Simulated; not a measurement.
# Counting the atoms in a cell of Pd

Pd, cubic, space group Fm3̄m (No. 225), a = 3.942 Å. This is the relaxed structure, by PBE.

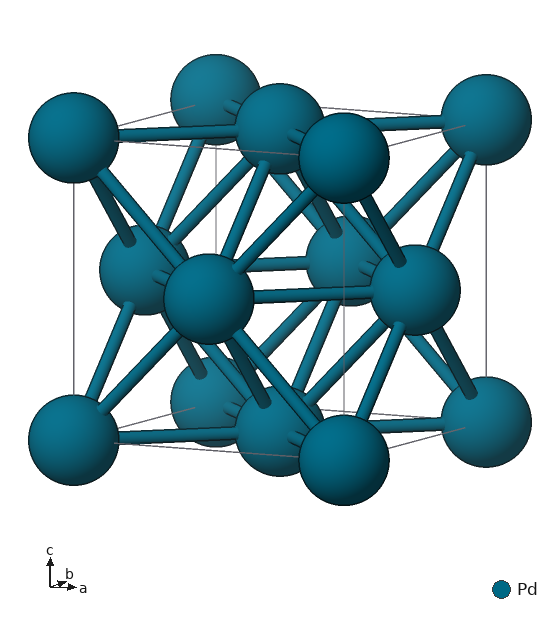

An atom on a face belongs half to this cell, one on an edge a quarter and one at a corner an eighth, since the neighbouring cells share it. That gives:

| element | place | drawn | share of each | atoms |
| --- | --- | --- | --- | --- |
| Pd | at a corner | 8 | 1/8 | 1 |
| Pd | on a face | 6 | 1/2 | 3 |

So the cell holds 4 Pd.

Its volume is 61.27 Å³ and the atoms in it weigh 425.68 u, so the density is 425.68 × 1.6605 / 61.27 = 11.54 g/cm³.

Measured cost: 3.7 s on 4 threads of Arm Neoverse V1, shared host (cell relaxation, PBE, Pd, 1 atom, k-mesh 18×18×18, cutoff 420 eV).
